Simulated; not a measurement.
# Band structure of InSe, by element

Two layers of InSe; a = 4.000 Å in the plane. A PBE calculation with spin–orbit coupling by the program (a plane-wave cutoff of 420 eV and 12 × 12 × 1 k-points). The size of the dots shows how much of each state lies on each element, as shares of the weight projected on atoms.

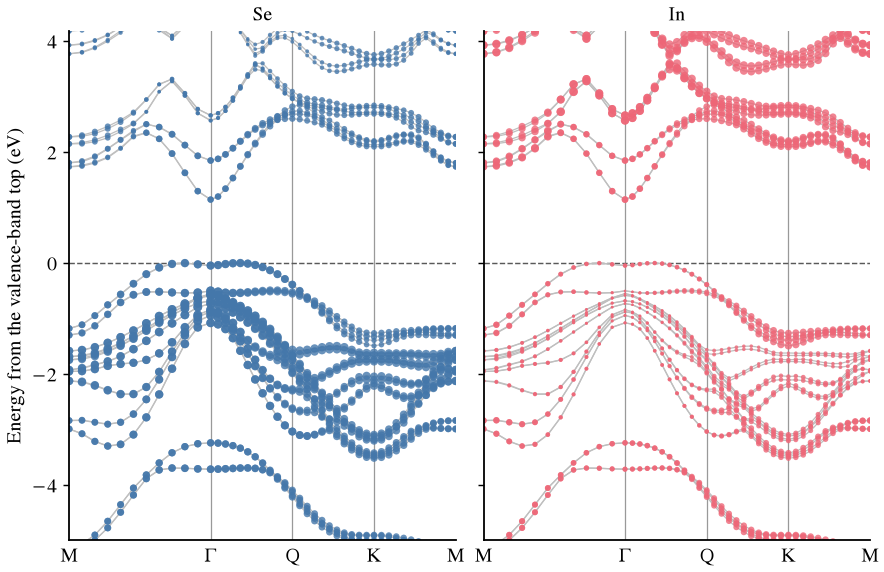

At the valence-band top, between Γ and Q (about 36 % of the way from Γ), 78 % of the weight lies on Se and 22 % on In. At the conduction-band bottom, at Γ, 52 % of the weight lies on In and 48 % on Se. On the lines shown, the highest filled state is between Γ and Q (about 36 % of the way from Γ), the lowest empty one at Γ. That makes an indirect gap of 1.14 eV. Vertical transitions start at 1.19 eV, at Γ. Another maximum, between Γ and M (about 18 % of the way from Γ), lies only 1 meV lower. PBE as a rule gives too small a gap, so the measured one is probably larger.

Run time: 7 min on 4 threads of Arm Neoverse V1, shared host (SCF, fields at the nuclei and bands, PBE+D3(BJ), spin-orbit, InSe, 8 atoms, k-mesh 12×12×1, cutoff 420 eV).
